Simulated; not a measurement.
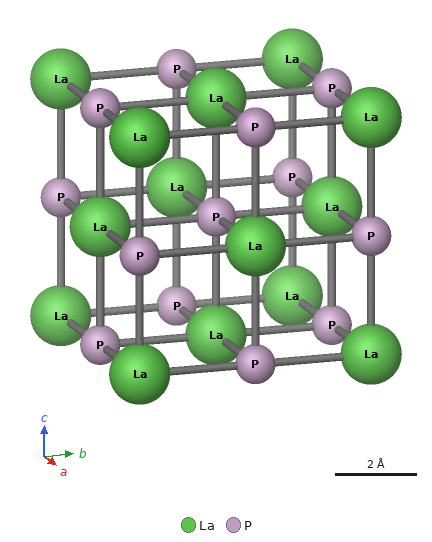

*The structure as given in the input (ball-and-stick view of the cell 4 times as large as that of the calculation, set on its symmetry axes, seen slightly off an axis). An atom can appear more than once, as a periodic image.*

**Run report: LaP, single-point calculation**

The run: single-point calculation of LaP (Fm-3m, 2 atoms in the cell). Method and program: DFT, r2SCAN, PAW with the program's default frozen-core files, scalar-relativistic; levels and slopes about the band extrema at the converged density, no spin polarisation.

The structure derives from an entry of the Crystallography Open Database. It belongs to a series of runs on one base structure; here: PAW files in place of LAPW.

Input
```yaml
crystal:
  lattice:
    - [0.0, 3.03541951387, 3.03541951387]
    - [3.03541951387, 0.0, 3.03541951387]
    - [3.03541951387, 3.03541951387, 0.0]
  atoms:
    - { symbol: La, position: [0.0, 0.0, 0.0] }
    - { symbol: P, position: [0.5, 0.5, 0.5] }
kpoints:
  mp_grid: { grid: [10, 10, 10] }
scf:
  occupations: { method: fermi_dirac, width: 0.1 }
hamiltonian:
  xc: r2scan
  pseudopotentials: { kind: paw }
output:
  eigenstates:
    kpoints:
      - [0.0, -0.5, -0.5]
      - [0.0, -0.49758449, -0.49758449]
      - [0.0, -0.49516898, -0.49516898]
      - [0.0, -0.49033796, -0.49033796]
      - [0.00241551, -0.5, -0.49758449]
      - [0.00483102, -0.5, -0.49516898]
      - [0.00966204, -0.5, -0.49033796]
      - [0.00241551, -0.49758449, -0.5]
      - [0.00483102, -0.49516898, -0.5]
      - [0.00966204, -0.49033796, -0.5]
      - [0.001708024, -0.498291976, -0.496583953]
      - [0.003416047, -0.496583953, -0.493167906]
      - [0.006832094, -0.493167906, -0.486335811]
      - [0.003416047, -0.498291976, -0.498291976]
      - [0.006832094, -0.496583953, -0.496583953]
      - [0.013664189, -0.493167906, -0.493167906]
      - [0.002789191, -0.497210809, -0.497210809]
      - [0.005578382, -0.494421618, -0.494421618]
      - [0.011156763, -0.488843237, -0.488843237]
      - [-0.000986128, -0.500986128, -0.498027744]
      - [-0.001972256, -0.501972256, -0.496055489]
      - [-0.003944511, -0.503944511, -0.492110977]
      - [0.0, 0.0, 0.0]
      - [0.0, 0.00241551, 0.00241551]
      - [0.0, 0.00483102, 0.00483102]
      - [0.0, 0.00966204, 0.00966204]
      - [0.00241551, 0.0, 0.00241551]
      - [0.00483102, 0.0, 0.00483102]
      - [0.00966204, 0.0, 0.00966204]
      - [0.00241551, 0.00241551, 0.0]
      - [0.00483102, 0.00483102, 0.0]
      - [0.00966204, 0.00966204, 0.0]
      - [0.001708024, 0.001708024, 0.003416047]
      - [0.003416047, 0.003416047, 0.006832094]
      - [0.006832094, 0.006832094, 0.013664189]
      - [0.002789191, 0.002789191, 0.002789191]
      - [0.005578382, 0.005578382, 0.005578382]
      - [0.011156763, 0.011156763, 0.011156763]
      - [-0.000986128, -0.000986128, 0.001972256]
      - [-0.001972256, -0.001972256, 0.003944511]
      - [-0.003944511, -0.003944511, 0.007889023]
      - [0.0, -0.5, -0.5]
      - [0.0, -0.49758449, -0.49758449]
      - [0.0, -0.49516898, -0.49516898]
      - [0.0, -0.49033796, -0.49033796]
      - [0.00241551, -0.5, -0.49758449]
      - [0.00483102, -0.5, -0.49516898]
      - [0.00966204, -0.5, -0.49033796]
      - [0.00241551, -0.49758449, -0.5]
      - [0.00483102, -0.49516898, -0.5]
      - [0.00966204, -0.49033796, -0.5]
      - [0.001708024, -0.498291976, -0.496583953]
      - [0.003416047, -0.496583953, -0.493167906]
      - [0.006832094, -0.493167906, -0.486335811]
      - [0.003416047, -0.498291976, -0.498291976]
      - [0.006832094, -0.496583953, -0.496583953]
      - [0.013664189, -0.493167906, -0.493167906]
      - [0.002789191, -0.497210809, -0.497210809]
      - [0.005578382, -0.494421618, -0.494421618]
      - [0.011156763, -0.488843237, -0.488843237]
      - [-0.000986128, -0.500986128, -0.498027744]
      - [-0.001972256, -0.501972256, -0.496055489]
      - [-0.003944511, -0.503944511, -0.492110977]
    de_dk: true
    e_range: [-3, 3.108689693598]
checkpoint:
  read: ck
```

Run on 1 thread of Arm Neoverse V1, 24 GiB of memory available, shared host.

Command:
```bash
dft run input.yaml --threads 1 --pin off --max-ram 3072MiB --backend cpu --events-out ev --progress --plain --runs-dir out
```

Log
```
Engine: dft, aarch64-unknown-linux-gnu
Pseudopotentials: kind: paw
Pseudopotential: La, paw, valence charge 11, recommended cutoff 500 eV (meta_gga), La.paw
Pseudopotential: P, paw, valence charge 5, recommended cutoff 500 eV (meta_gga), P.paw
Functional definition: r2SCAN
  parameter k0 = 0.174
  parameter k1 = 0.065
  parameter a1 = 4.9479
  exchange = r2scan_x(k0 = k0, k1 = k1, a1 = a1)
  correlation = r2scan_c
Crystal: 2 atoms, lattice volume = 55.935 Å³
Basis set: ecut = 500 eV, 1411 PW (Γ), exchange–correlation on 128×128×128 points (64 copies of the dense FFT grid, shifted against one another)
Bands: 12, of which v1, the nominal top of the filled ones, is band 8 counted from 1 (7 counted from 0)
Symmetry: 48 space group operations
Space group: Fm-3m (ITA 225), of the structure as read, at distance tolerance 3.8e-5 Å
k-points: 47 of 1000
Non-local potential: La, projectors of the file, l = 0: 3, l = 1: 2, l = 2: 2, l = 3: 3
Non-local potential: P, projectors of the file, l = 0: 2, l = 1: 2, l = 2: 2
PAW form: soft (Blöchl's): semilocal exchange-correlation on the pseudo side does not see the compensation charge
PAW frozen core: La, regenerated for the run's functional (the file was generated under x = pbe(κ = 0.804, μ = 0.2195149727645171), c = pbe(β = 0.06672455060314922))
PAW frozen core: P, regenerated for the run's functional (the file was generated under x = pbe(κ = 0.804, μ = 0.2195149727645171), c = pbe(β = 0.06672455060314922))
PAW one-centre angular grid: La, 974 points (default); XC on 160 Gauss nodes
PAW one-centre angular grid: P, 302 points (default); XC on 160 Gauss nodes
Initial density: read from a saved state, or passed on in memory by an earlier SCF of this step, an earlier step, the calling program or the single point that the run made first
Stability of the state it starts from, as read at its close in the unpolarized treatment: not read negative (Ritz values of 1 − χ₀K, real part plus size of imaginary part, from 0.89 to 1.0, by its mixing steps under the symmetry group of the SCF that read it)
Initial wavefunctions: pseudopotential atomic-orbital guess
Functional: x = r2scan, c = r2scan; τ floored in thin density (d = 2e-4 eV/Å³)
iter 1 solved again at ethr=7.14e-8 eV; its pass at ethr=3.10e-3 eV (dr2=1.14e-5 eV) is discarded
SCF iter   1: F=—  HF=-7027.489149 eV  |F-HF|=—  |Δ(HF+E_count)|=         —  Δρ=2.82e-7  dr2=1.48e-11  dr2_τ=3.92e-12  ethr=7.14e-8  ⟨swp⟩=4.2  Hψ=5165  notcnv=0
eigensolver tolerance schedule: the retry pair's looser diagonalisation over-reported the residual by 771880.10 of it (diagonalisation noise at an unbounded share of the residual, at the tolerance the schedule requests for it); recorded, not acted on — ethr = c·dr2/N_el stays at c = 1.0e-1
preconditioner: auto → Kerker (q_TF=auto, 2.215 Å⁻¹)  [metal: Δε(μ)=0.109 eV  Ē_g=11.643 eV  σ=0.100 eV  W_gap=0.25  n_scr=14 (ndim 8)  ℏωp=18.6 eV  f_vac=0.000  D(μ)=0.10/eV (n_scr^D=0)]
SCF iter   2: F=—  HF=-7027.489149 eV  |F-HF|=—  |Δ(HF+E_count)|=   1.83e-8  Δρ=1.25e-7  dr2=2.88e-12  dr2_τ=2.41e-12  ethr=1.00e-12  ⟨swp⟩=4.3  Hψ=3009  notcnv=0
SCF iter   3: F=-7027.489149 eV  HF=-7027.489149 eV  |F-HF|=5.46e-12  |Δ(HF+E_count)|=  3.64e-12  Δρ=8.76e-8  dr2=1.42e-12  dr2_τ=4.26e-13  ethr=1.00e-12  ⟨swp⟩=1.0  Hψ=1316  notcnv=0
SCF 1 converged in 3 iterations: F = -7027.489149 eV  dr2 = 1.42e-12
  greatest PAW one-centre occupation: 0.967 electrons in one spin orbital (limit 2), on the La atom at site 0 (counted from 0), in its partial waves of l = 0
NSCF: frozen V_eff on 63 k-points
SCF converged after 3 iterations
Free energy (F): -7027.489149 eV
Harris-Foulkes:  -7027.489149 eV  (|F-HF|=5.46e-12)
Internal energy: -7027.484889 eV  (E = F + TS)
E sigma→0 (E₀):  -7027.487019 eV
Entropy (-TS):   -0.004260 eV (-2.130 meV/atom)
Fermi energy:    8.856852 eV
--- Per-component energies (eV) ---
  E_band       = -49.873577
  E_kinetic    = 260.688258
  E_local      = -397.816118  (includes V_loc(G=0)·N_el)
  E_nonlocal   = 127.700149
  E_hartree    = 122.624064
  E_xc         = -190.916618
  E_vxc        = -225.408667  (∫ρ·V_xc dr)
  E_paw        = -6013.704372  (= ΣΔE_a)
  E_vpaw       = -71.080606  (= ΣTr[D̂ρ^β])
  E_aug_tail   = 0.000001  (compensation charges beyond the density's cutoff)
  E_vtau       = 10.795280  (kinetic-family band-sum trace: ∫τ·v_τ [+ j·A + Jᵃ·Aᵃ] dr)
  E_ewald      = -936.037923
  E_core_change = -0.022330  (= ΣΔE_core)
  E_smearing   = -0.004260  (= −TS)
  E_closure    = 0.000000  (closes the sum)
  Σ components = -7027.489149   (vs F -7027.489149, Δ=0.00e0)
--- Band table (eV; the first three rows and the last of 47) ---
  k-point 0: bands = ["-24.2265", "-7.3190", "-7.3190", "-7.3190", "-0.8532", "8.7497", "8.7497", "8.7497", "10.7264", "10.7264", "10.7264", "11.5119"]
  k-point 1: bands = ["-24.2222", "-7.3891", "-7.3233", "-7.3233", "-0.7212", "8.3049", "8.4522", "8.4522", "10.7426", "10.8679", "10.8679", "11.7247"]
  k-point 2: bands = ["-24.2106", "-7.5636", "-7.3345", "-7.3345", "-0.3738", "7.4053", "7.8890", "7.8890", "10.8217", "11.2095", "11.2095", "11.9603"]
  k-point 46: bands = ["-24.1657", "-7.6875", "-7.6015", "-7.5520", "-0.1378", "7.0840", "7.6349", "7.7246", "10.7092", "11.5690", "12.0160", "12.0438"]
```

Results in brief

- outcome: converged
- space group (tolerance 0.01 Å): Fm-3m (225)
- electrons treated: 16
- free energy: −7027.4891 eV
- Fermi energy: 8.857 eV
- band gap: 0.11 eV
- wall time: 8.5 s
- peak memory: 0.43 GiB
